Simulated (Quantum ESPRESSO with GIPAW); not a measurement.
# Parts of the ¹⁷O shielding in BaTiO₃

BaTiO₃, tetragonal, space group P4mm (No. 99). The magnetic shielding tensors come from a GIPAW calculation (PBEsol, Quantum ESPRESSO), after the atoms had been relaxed in the given cell. The method adds up four parts: the currents of the core electrons, of the valence electrons as smooth waves, and two corrections for what these waves miss close to the nucleus, one diamagnetic and one paramagnetic.

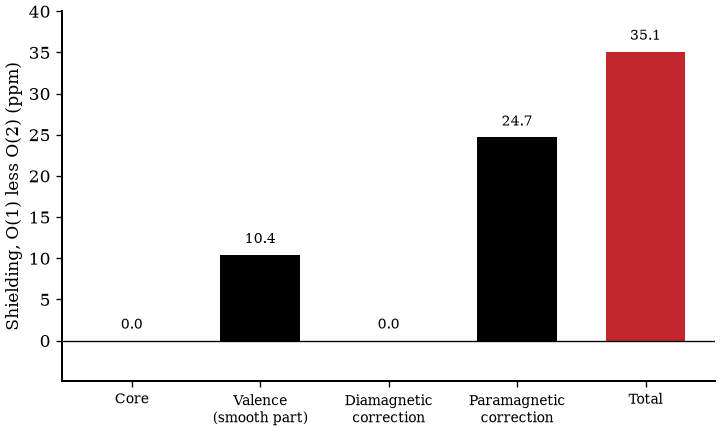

| site | neighbours | core | valence | diamagnetic corr. | paramagnetic corr. | shielding (ppm) |
| --- | --- | --- | --- | --- | --- | --- |
| O(2) | two Ti and four Ba at 1.85 to 2.83 Å | 270.5 | −115.5 | 17.3 | −545.8 | −373.5 |
| O(1) | two Ti and four Ba at 2.00 to 2.88 Å | 270.5 | −105.1 | 17.3 | −521.1 | −338.4 |

O(1) is shielded by 35.1 ppm more than O(2). Most of this, 24.7 ppm, comes from the paramagnetic correction. The core part is that of the free atom and so the same on both. The paramagnetic part depends on how easily the field mixes filled with empty states around the atom, which is where neighbours and bonds tell.

Measured cost of this study's runs, whether or not they are used above (PBEsol, BaTiO3, 5 atoms, k-mesh 7×7×7, cutoff 60 Ry), all on 4 MPI ranks of Arm Neoverse V1, shared host:

| program | run | wall time |
| --- | --- | --- |
| Quantum ESPRESSO's pw.x | SCF | 2.2 min |
| Quantum ESPRESSO's gipaw.x | NMR shieldings | 9.5 min |

Each time is that of one step. Some steps read the files of earlier runs, which need not all be listed here.

[This study's Quantum ESPRESSO runs used a patched development version (8.0dev).]
